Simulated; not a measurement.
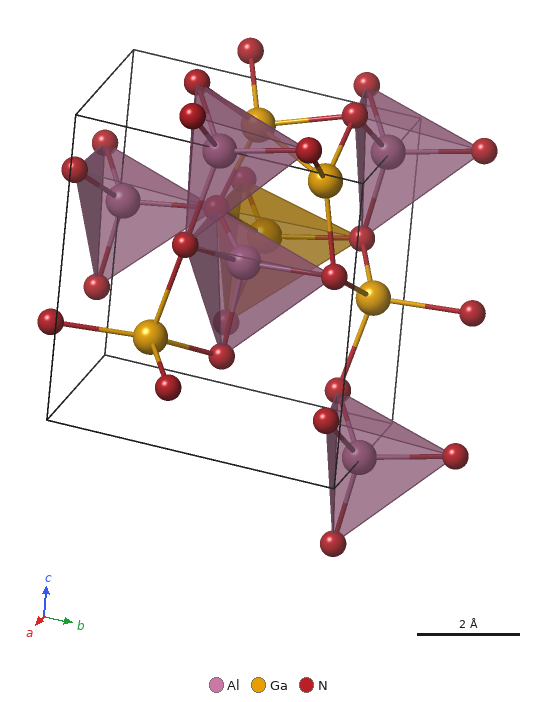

**Figure 1.** The structure as given in the input (polyhedral view of the cell of the calculation, seen slightly off an axis; polyhedra are completed across the faces of the cell).

**Single-point calculation of Al4Ga5N8**

Al4Ga5N8 (defect cell, 17 atoms in the cell), computed with DFT, PBE, dispersion d4, plane waves, PAW, spin-polarised.

The structure derives from a Materials Project entry.

## The input
```yaml
crystal:
  lattice:
    - [3.1682734759, 3.1682734759, -4.4631407588]
    - [-3.1682734759, 3.1682734759, 4.4631407588]
    - [3.1682734759, -3.1682734759, 4.4631407588]
  atoms:
    - { symbol: Al, position: [0.5174784365, 0.5348986285, 0.5333594307] }
    - { symbol: Al, position: [0.521803088, -0.0085084018, -0.0013614919] }
    - { symbol: Al, position: [0.0240087584, 0.0171731863, 0.5130301612] }
    - { symbol: Al, position: [-0.0292133102, 0.4970875541, -0.0131684267] }
    - { symbol: Ga, position: [0.5185025347, 0.5400290247, -0.0149012418] }
    - { symbol: Ga, position: [0.5184541934, -0.0127135989, 0.5190015741] }
    - { symbol: Ga, position: [-0.0830837811, -0.1434186505, -0.0413411076] }
    - { symbol: Ga, position: [0.0103817048, 0.5078405081, 0.5053147592] }
    - { symbol: "N", position: [0.2409762268, 0.3749517984, 0.6162991905] }
    - { symbol: "N", position: [0.3012082799, 0.8582003968, 0.1407974414] }
    - { symbol: "N", position: [0.78018595, 0.8936112564, 0.6237121662] }
    - { symbol: "N", position: [0.7282101661, 0.3545156919, 0.1281090326] }
    - { symbol: "N", position: [0.283187477, 0.4482493364, 0.1569644347] }
    - { symbol: "N", position: [0.2625204102, 0.884121338, 0.6365999678] }
    - { symbol: "N", position: [0.7871015696, 0.9132430331, 0.1579662929] }
    - { symbol: "N", position: [0.724299142, 0.365965374, 0.5980660545] }
    - { symbol: Ga, position: [0.3968009434, 0.2193678656, 0.1923667639], spin: 1.0 }
basis:
  ecutwfc: 420
  xc_grid: 2
kpoints:
  mp_grid: { grid: [3, 3, 3], shift: [0.0, 0.0, 0.0] }
hamiltonian:
  xc: pbe
  dispersion: d4
scf:
  occupations: { method: gaussian, width: 0.02 }
output:
  forces: true
  eigenvalues: true
magnetization:
  spin_polarized: true
```

Launch command:
```bash
dft run input.yaml --threads 4 --pin off --max-ram 10240MiB --backend cpu --events-out ev --progress --plain --runs-dir out
```

## Log
```
Engine: dft, x86_64-unknown-linux-gnu
Pseudopotentials: kind: paw
Pseudopotential: Al, paw, valence charge 3, recommended cutoff 420 eV (normal), Al.paw
Pseudopotential: Ga, paw, valence charge 13, recommended cutoff 420 eV (normal), Ga.paw
Pseudopotential: N, paw, valence charge 5, recommended cutoff 420 eV (normal), N.paw
Functional definition: PBE
  parameter kappa = 0.804
  parameter beta = 0.06672455060314922
  exchange = pbe_x(kappa = kappa, mu = beta*pi^2/3)
  correlation = pbe_c(beta = beta)
Crystal: 17 atoms, lattice volume = 179.203 Å³
Basis set: ecut = 420 eV, 3495 PW (Γ), exchange–correlation on 90×90×90 points (8 copies of the dense FFT grid, shifted against one another)
Bands: 76, of which v1, the nominal top of the filled ones, is band 59 counted from 1 (58 counted from 0)
Symmetry: 1 space group operations
Space group: P1 (ITA 1), of the structure as read, at distance tolerance 5.6e-5 Å
Magnetic group: BNS 1.1 (UNI 1), of the structure as read, at distance tolerance 5.6e-5 Å
k-points: 14 of 27 (time reversal used)
Non-local potential: Al, projectors of the file, l = 0: 2, l = 1: 2, l = 2: 1
Non-local potential: Ga, projectors of the file, l = 0: 2, l = 1: 2, l = 2: 3, l = 3: 1
Non-local potential: N, projectors of the file, l = 0: 2, l = 1: 2, l = 2: 1
PAW form: soft (Blöchl's): semilocal exchange-correlation on the pseudo side does not see the compensation charge
PAW one-centre angular grid: Al, 110 points (default); XC on 64 Gauss nodes
PAW one-centre angular grid: Ga, 590 points (default); XC on 64 Gauss nodes
PAW one-centre angular grid: N, 110 points (default); XC on 64 Gauss nodes
Initial density: superposition of atomic densities (chi_scale 0.1, normalization cell, long waves kept (reshape's long-wave potential 0.12 eV rms))
Starting moments: Σ|m| = 1 μB on 1 of 17 sites
Initial wavefunctions: pseudopotential atomic-orbital guess
Functional: x = pbe(κ = 0.804, μ = 0.2195149727645171), c = pbe(β = 0.06672455060314922)
SCF iter   1: F=—  HF=-24155.181388 eV  |F-HF|=—  |Δ(HF+E_count)|=         —  Δρ=7.11e-2 (↑6.24e-2 ↓7.11e-2)  dr2=2.56e1  dr2_m=2.05e0  M=0.086 μB ∫|m|=0.112 μB  β_m=0.30  ethr=3.10e-3  ⟨swp⟩=6.0  Hψ=8276  notcnv=0  defer=44
preconditioner: auto → Resta (q_TF=auto, 2.541 Å⁻¹)  ε∞=4.3  [insulator: Δε(μ)=0.083 eV  Ē_g=16.553 eV  σ=0.020 eV  W_gap=0.67  n_scr=58 (ndim 8)  ℏωp=30.0 eV  f_vac=0.000  D(μ)=3.24/eV (n_scr^D=14)  ε∞_Penn≈4.3]
spin=Collinear: Resta preconditioning applied to the charge; magnetization (m = ρ↑ − ρ↓) channel mixes plain (no charge-response kernel on spin).
SCF iter   2: F=—  HF=-24149.934194 eV  |F-HF|=—  |Δ(HF+E_count)|=    5.25e0  Δρ=4.31e-2 (↑3.64e-2 ↓4.31e-2)  dr2=7.78e0  dr2_m=1.02e0  M=0.055 μB ∫|m|=0.075 μB  β_m=0.30  ethr=3.10e-3  ⟨swp⟩=2.0  Hψ=4027  notcnv=0  defer=316
SCF iter   3: F=—  HF=-24147.955114 eV  |F-HF|=—  |Δ(HF+E_count)|=    1.98e0  Δρ=2.43e-2 (↑2.16e-2 ↓2.43e-2)  dr2=1.17e0  dr2_m=5.07e-1  M=0.110 μB ∫|m|=0.115 μB  β_m=0.30  ethr=3.10e-3  ⟨swp⟩=2.9  Hψ=3632  notcnv=0  defer=316
SCF iter   4: F=—  HF=-24147.683513 eV  |F-HF|=—  |Δ(HF+E_count)|=   2.72e-1  Δρ=1.30e-2 (↑1.30e-2 ↓1.26e-2)  dr2=5.22e-2  dr2_m=2.53e-1  M=0.037 μB ∫|m|=0.058 μB  β_m=0.30  ethr=9.96e-4  ⟨swp⟩=3.1  Hψ=3826  notcnv=0  defer=318
SCF iter   5: F=—  HF=-24147.699300 eV  |F-HF|=—  |Δ(HF+E_count)|=   1.58e-2  Δρ=9.27e-3 (↑9.27e-3 ↓8.66e-3)  dr2=1.98e-2  dr2_m=1.26e-1  M=0.037 μB ∫|m|=0.052 μB  β_m=0.30  ethr=4.46e-5  ⟨swp⟩=2.4  Hψ=2317  notcnv=0  defer=318
SCF iter   6: F=—  HF=-24147.710348 eV  |F-HF|=—  |Δ(HF+E_count)|=   1.10e-2  Δρ=6.38e-3 (↑6.38e-3 ↓6.08e-3)  dr2=2.66e-3  dr2_m=6.27e-2  M=0.037 μB ∫|m|=0.048 μB  β_m=0.30  ethr=1.69e-5  ⟨swp⟩=2.0  Hψ=2694  notcnv=0  defer=318
SCF iter   7: F=—  HF=-24147.714183 eV  |F-HF|=—  |Δ(HF+E_count)|=   3.84e-3  Δρ=4.41e-3 (↑4.41e-3 ↓4.33e-3)  dr2=4.23e-4  dr2_m=3.13e-2  M=0.036 μB ∫|m|=0.045 μB  β_m=0.30  ethr=2.28e-6  ⟨swp⟩=2.0  Hψ=3011  notcnv=0  defer=318
Mixer restart at iter 7: flushing history
spin-set hold released at iteration 7 (site moments contracting): the magnetisation degrees of freedom join the quasi-Newton model from the next iteration; the mixer history was flushed
SCF iter   8: F=—  HF=-24147.715704 eV  |F-HF|=—  |Δ(HF+E_count)|=   1.52e-3  Δρ=3.11e-3 (↑3.11e-3 ↓3.06e-3)  dr2=2.18e-4  dr2_m=1.56e-2  M=0.035 μB ∫|m|=0.042 μB  β_m=0.65  ethr=3.61e-7  ⟨swp⟩=2.3  Hψ=2980  notcnv=0  defer=318
SCF iter   9: F=—  HF=-24147.717373 eV  |F-HF|=—  |Δ(HF+E_count)|=   1.67e-3  Δρ=8.31e-5 (↑6.30e-5 ↓8.31e-5)  dr2=2.16e-5  dr2_m=4.34e-6  M=0.029 μB ∫|m|=0.035 μB  β_m=0.71  ethr=1.86e-7  ⟨swp⟩=2.0  Hψ=3452  notcnv=0  defer=318
SCF iter  10: F=—  HF=-24147.717544 eV  |F-HF|=—  |Δ(HF+E_count)|=   1.71e-4  Δρ=5.96e-5 (↑5.96e-5 ↓3.89e-5)  dr2=9.80e-6  dr2_m=2.09e-6  M=0.027 μB ∫|m|=0.033 μB  β_m=0.71  ethr=1.84e-8  ⟨swp⟩=2.0  Hψ=3769  notcnv=0  defer=318
SCF iter  11: F=—  HF=-24147.717546 eV  |F-HF|=—  |Δ(HF+E_count)|=   1.65e-6  Δρ=3.82e-5 (↑2.72e-5 ↓3.82e-5)  dr2=2.23e-6  dr2_m=1.38e-6  M=0.026 μB ∫|m|=0.031 μB  β_m=0.86  ethr=8.38e-9  ⟨swp⟩=2.0  Hψ=3446  notcnv=0  defer=318
SCF iter  12: F=—  HF=-24147.717549 eV  |F-HF|=—  |Δ(HF+E_count)|=   2.90e-6  Δρ=2.38e-5 (↑2.27e-5 ↓2.38e-5)  dr2=5.29e-7  dr2_m=7.76e-7  M=0.024 μB ∫|m|=0.029 μB  β_m=0.93  ethr=1.90e-9  ⟨swp⟩=2.0  Hψ=3452  notcnv=0  defer=318
SCF iter  13: F=—  HF=-24147.717551 eV  |F-HF|=—  |Δ(HF+E_count)|=   2.20e-6  Δρ=1.99e-5 (↑1.72e-5 ↓1.99e-5)  dr2=9.40e-7  dr2_m=3.66e-7  M=0.022 μB ∫|m|=0.026 μB  β_m=0.88  ethr=4.52e-10  ⟨swp⟩=2.2  Hψ=3459  notcnv=0  defer=318
SCF iter  14: F=—  HF=-24147.717552 eV  |F-HF|=—  |Δ(HF+E_count)|=   9.45e-7  Δρ=1.04e-5 (↑9.75e-6 ↓1.04e-5)  dr2=6.79e-8  dr2_m=1.54e-7  M=0.020 μB ∫|m|=0.023 μB  β_m=0.94  ethr=8.55e-11  ⟨swp⟩=11.2  Hψ=11105  notcnv=0
SCF iter  15: F=—  HF=-24147.717552 eV  |F-HF|=—  |Δ(HF+E_count)|=   7.61e-7  Δρ=7.22e-6 (↑7.22e-6 ↓5.48e-6)  dr2=1.35e-7  dr2_m=3.83e-8  M=0.017 μB ∫|m|=0.020 μB  β_m=0.86  ethr=5.80e-11  ⟨swp⟩=5.1  Hψ=8475  notcnv=0
SCF iter  16: F=—  HF=-24147.717553 eV  |F-HF|=—  |Δ(HF+E_count)|=   2.59e-7  Δρ=2.60e-6 (↑2.53e-6 ↓2.60e-6)  dr2=1.36e-8  dr2_m=7.84e-9  M=0.015 μB ∫|m|=0.017 μB  β_m=0.82  ethr=5.80e-11  ⟨swp⟩=2.0  Hψ=7506  notcnv=0
SCF iter  17: F=—  HF=-24147.717553 eV  |F-HF|=—  |Δ(HF+E_count)|=   7.04e-8  Δρ=1.50e-6 (↑1.44e-6 ↓1.50e-6)  dr2=2.41e-9  dr2_m=2.97e-9  M=0.013 μB ∫|m|=0.016 μB  β_m=0.79  ethr=1.16e-11  ⟨swp⟩=4.9  Hψ=7102  notcnv=0
SCF iter  18: F=—  HF=-24147.717553 eV  |F-HF|=—  |Δ(HF+E_count)|=   3.10e-8  Δρ=9.42e-7 (↑9.10e-7 ↓9.42e-7)  dr2=3.09e-10  dr2_m=1.33e-9  M=0.013 μB ∫|m|=0.015 μB  β_m=0.89  ethr=2.06e-12  ⟨swp⟩=4.4  Hψ=6267  notcnv=0
SCF iter  19: F=—  HF=-24147.717553 eV  |F-HF|=—  |Δ(HF+E_count)|=   2.26e-8  Δρ=5.12e-7 (↑5.12e-7 ↓4.50e-7)  dr2=1.94e-10  dr2_m=3.33e-10  M=0.012 μB ∫|m|=0.014 μB  β_m=0.81  ethr=1.00e-12  ⟨swp⟩=4.4  Hψ=6231  notcnv=0
SCF iter  20: F=—  HF=-24147.717553 eV  |F-HF|=—  |Δ(HF+E_count)|=   5.24e-9  Δρ=3.05e-7 (↑2.69e-7 ↓3.05e-7)  dr2=2.21e-11  dr2_m=1.31e-10  M=0.011 μB ∫|m|=0.013 μB  β_m=0.76  ethr=1.00e-12  ⟨swp⟩=3.3  Hψ=5852  notcnv=0
SCF iter  21: F=-24147.717553 eV  HF=-24147.717553 eV  |F-HF|=2.18e-11  |Δ(HF+E_count)|=   2.76e-9  Δρ=1.29e-7 (↑1.29e-7 ↓1.26e-7)  dr2=4.12e-12  dr2_m=2.60e-11  M=0.011 μB ∫|m|=0.013 μB  ethr=1.00e-12  ⟨swp⟩=3.2  Hψ=5730  notcnv=0
SCF 1 converged in 21 iterations: F = -24147.717553 eV  dr2 = 4.12e-12
  greatest PAW one-centre occupation: 0.996 electrons in one spin orbital (limit 2), on the Ga atom at site 4 (counted from 0), in its partial waves of l = 2
```

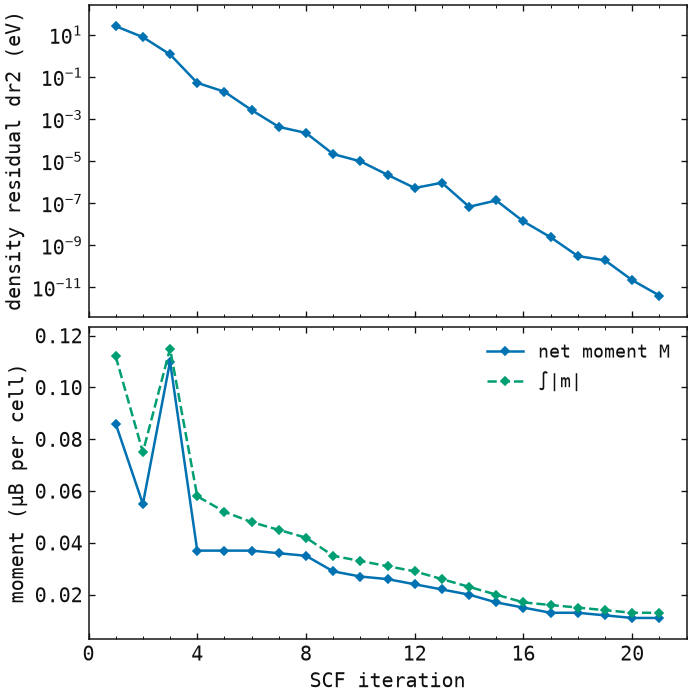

**Figure 2.** Convergence of the self-consistent field: density residual dr2 and magnetic moment against the SCF iteration. The residual falls almost steadily, with no more than small rises. The net moment stays at 0.0 μB per cell, and ∫|m| falls to zero.

```
SCF converged after 21 iterations
Magnetization: 0.0109 μB (58.5054 up, 58.4946 down)
Absolute magnetization: 0.0126 μB (∫|ρ↑−ρ↓|, with the PAW one-centre terms)
Spin contamination: 0.0000 ħ² per cell (⟨S²⟩ above its minimum at these occupations)
Per-site moments (μB) at R_I (Å): [(2.7183047499289445e-6, 0.7730383272800774), (1.059992112250263e-5, 0.7404519791992453), (-9.102568272132569e-6, 0.7558413503545062), (3.500069289691808e-5, 0.7880149493200352), (9.838832200916077e-6, 0.7922255553094208), (1.5195888154554704e-6, 0.7625470238665736), (0.0004202424688512191, 0.7903108838381392), (-8.532985214407693e-6, 0.7751816641704417), (0.00011855096684346181, 0.764206258758162), (0.0027084357285800547, 0.7770978876044227), (0.0007970410464747562, 0.7558413503545062), (0.00020087585497978526, 0.7805674400086039), (0.0008118378945912223, 0.7761030129153531), (-3.836163725641228e-5, 0.7751495924497976), (0.0008887373529483206, 0.7404519791992453), (0.00018399052708871684, 0.811139444402577), (0.0006648805966364706, 0.7761030129153531)]
Free energy (F): -24147.717553 eV
Harris-Foulkes:  -24147.717553 eV  (|F-HF|=2.18e-11)
Internal energy: -24147.716905 eV  (E = F + TS)
E sigma→0 (E₀):  -24147.717229 eV
Entropy (-TS):   -0.000648 eV (-0.038 meV/atom)
Fermi energy:    12.890061 eV
--- Per-component energies (eV) ---
  E_band       = 71.821386
  E_kinetic    = 1763.131693
  E_local      = -11918.570056  (includes V_loc(G=0)·N_el)
  E_nonlocal   = 2546.435900
  E_hartree    = 5481.682710
  E_xc         = -1000.942379
  E_vxc        = -1038.707113  (∫ρ·V_xc dr)
  E_paw        = -12845.464976  (= ΣΔE_a)
  E_vpaw       = -2243.834630  (= ΣTr[D̂ρ^β])
  E_aug_tail   = 0.000237  (compensation charges beyond the density's cutoff)
  E_ewald      = -8167.435349
  E_disp       = -6.554686  (pairwise vdW)
  E_smearing   = -0.000648  (= −TS)
  E_closure    = -0.000000  (closes the sum)
  Σ components = -24147.717553   (vs F -24147.717553, Δ=0.00e0)
--- Forces (eV/Å), atoms counted from 1 ---
  atom   1  Al    -0.01718664     0.00350911    -0.01224026
  atom   2  Al     0.00446132     0.00915264    -0.00386584
  atom   3  Al    -0.00812735    -0.00198491     0.00214839
  atom   4  Al     0.02756139     0.00308311    -0.01851700
  atom   5  Ga    -0.00630804    -0.00061605     0.01296552
  atom   6  Ga     0.01622899     0.00416183     0.00175740
  atom   7  Ga    -0.02496401     0.00181795     0.00805108
  atom   8  Ga     0.00627964    -0.00385632    -0.00234425
  atom   9  N      0.00655550     0.00423462     0.01382002
  atom  10  N     -0.02370611     0.00115028     0.02651435
  atom  11  N      0.01070430    -0.01856750     0.00835707
  atom  12  N     -0.00194012     0.00605349     0.01281046
  atom  13  N      0.01028611    -0.00757784    -0.01812777
  atom  14  N     -0.00455454    -0.00224845    -0.01353047
  atom  15  N      0.00313043    -0.01741029    -0.02767906
  atom  16  N      0.00177561     0.00105406    -0.00639271
  atom  17  Ga    -0.00019647     0.01804837     0.01627229
  max |Σ_I F_I| component: 4.11e-6 eV/Å
--- Band table (eV; the first three rows and the last of 28) ---
  k-point 0 ↑: bands = ["-6.6571", "-5.6182", "-5.5476", "-5.4005", "-5.1908", "-5.0679", "-4.9462", "-4.8045", "-4.5335", "-4.4594", "-4.2421", "-4.1496", "-3.9343", "-3.9011", "-3.8837", "-3.8276", "-3.7940", "-3.7703", "-3.7448", "-3.6979", "-3.6474", "-3.5679", "-3.5318", "-3.3656", "-3.1886", "-3.1602", "-2.9669", "-2.8741", "-2.8226", "-2.6450", "-2.5181", "-2.3301", "-2.2313", "1.7935", "1.9557", "2.4510", "2.8513", "3.1963", "3.5681", "4.0386", "6.3842", "6.4077", "6.5573", "6.9128", "6.9694", "7.1309", "7.7105", "7.9330", "8.0016", "8.0680", "8.4492", "8.5290", "8.6213", "8.7670", "8.8875", "9.0535", "9.8223", "10.3982", "11.2955", "12.1363", "12.3684", "13.2573", "13.7707", "13.9786", "14.8222", "15.0797", "15.3282", "16.8720", "17.2710", "17.7939", "17.9344", "18.1248", "18.5623", "18.8676", "19.1702", "19.2256"]
  k-point 1 ↑: bands = ["-6.3579", "-5.7725", "-5.5368", "-5.4004", "-5.1838", "-5.0810", "-5.0238", "-4.8073", "-4.5416", "-4.4562", "-4.2423", "-4.1549", "-3.9155", "-3.8882", "-3.8749", "-3.8337", "-3.7900", "-3.7663", "-3.7462", "-3.7282", "-3.6605", "-3.6116", "-3.5217", "-3.4402", "-3.3297", "-3.1872", "-3.1114", "-2.8464", "-2.7710", "-2.6816", "-2.6288", "-2.4424", "-2.3682", "2.3889", "2.6798", "2.9816", "3.5499", "3.8308", "4.0372", "4.3427", "5.5931", "5.9546", "6.1524", "6.6923", "6.8149", "6.9147", "7.0038", "7.1363", "7.3663", "7.4129", "7.7149", "7.8554", "8.2650", "8.4037", "8.6223", "8.7343", "9.7359", "11.3940", "12.2871", "12.9884", "13.4181", "14.0680", "14.5054", "14.9752", "15.2356", "15.5630", "16.1352", "16.3700", "16.7525", "16.9362", "17.6679", "17.9831", "18.7450", "18.8948", "19.2839", "19.5035"]
  k-point 2 ↑: bands = ["-6.3205", "-5.6787", "-5.5250", "-5.4341", "-5.2669", "-5.1111", "-4.9803", "-4.9296", "-4.5376", "-4.4641", "-4.2712", "-4.1673", "-3.9259", "-3.8709", "-3.8636", "-3.8326", "-3.8030", "-3.7807", "-3.7687", "-3.7104", "-3.6886", "-3.6430", "-3.5603", "-3.4185", "-3.2429", "-3.1351", "-3.0784", "-2.8940", "-2.7865", "-2.6932", "-2.5479", "-2.4290", "-2.2633", "2.3486", "2.6581", "3.1105", "3.5739", "3.6906", "4.0307", "4.2391", "5.3040", "5.9785", "6.1579", "6.6314", "6.8690", "6.8949", "7.0443", "7.1336", "7.3152", "7.6422", "7.7327", "8.1129", "8.2674", "8.5472", "8.6850", "8.9416", "9.0791", "11.4452", "12.7771", "13.0769", "13.3091", "13.9100", "14.5086", "14.8704", "15.2696", "15.5794", "16.0946", "16.4373", "16.5558", "16.7322", "17.7556", "18.0659", "18.7053", "18.8538", "19.0843", "19.5948"]
  k-point 13 ↓: bands = ["-6.2240", "-5.6344", "-5.5423", "-5.4294", "-5.2775", "-5.1262", "-5.0283", "-4.9225", "-4.5292", "-4.4781", "-4.2782", "-4.1729", "-3.9298", "-3.8850", "-3.8768", "-3.8278", "-3.8000", "-3.7790", "-3.7620", "-3.6991", "-3.6735", "-3.5965", "-3.5686", "-3.4021", "-3.3165", "-3.1836", "-3.0835", "-3.0191", "-2.9575", "-2.7798", "-2.6877", "-2.2317", "-2.1204", "2.6771", "3.0323", "3.3412", "3.6893", "4.0880", "4.1964", "4.5823", "5.4605", "5.6322", "5.8750", "6.0462", "6.3565", "6.7238", "6.8468", "7.0973", "7.2154", "7.2536", "7.5700", "7.8591", "8.0908", "8.2777", "8.4324", "8.6925", "9.4552", "11.7456", "13.0439", "13.5616", "14.0503", "14.5969", "14.9439", "15.2858", "15.6513", "15.8959", "16.1274", "16.5706", "16.7190", "16.9282", "17.2624", "17.8689", "18.3249", "18.8930", "19.0772", "19.1644"]
```

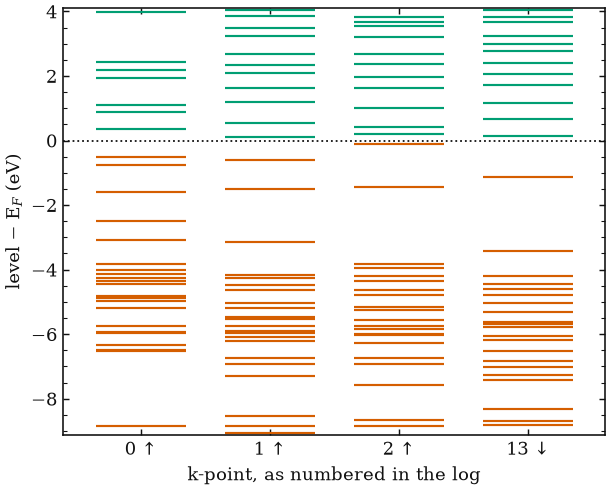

**Figure 3.** Kohn–Sham levels near the Fermi level (dotted) at the few k-points that the log prints; levels within 0.02 eV of each other stand side by side. The system is metallic on the full mesh.

## Key numbers

| quantity | value |
| --- | --- |
| outcome | converged |
| electrons treated | 117 |
| free energy | −24147.7176 eV |
| Fermi energy | 12.890 eV |
| gap on the k-point mesh | none (metallic) |
| net moment of the cell | 0.01 μB |
| integrated absolute moment | 0.01 μB |
| largest force (length of the vector) | 0.036 eV/Å |
| hardware | 4 threads of Intel Xeon @ 2.50GHz (Skylake/Cascade Lake), 189 GiB of memory available, shared host |
| wall time | 43 s (CPU time 2.7 min) |
| peak memory | 0.8 GiB |

## Remarks

Settings chosen away from the usual ones: hamiltonian.dispersion set to d4.
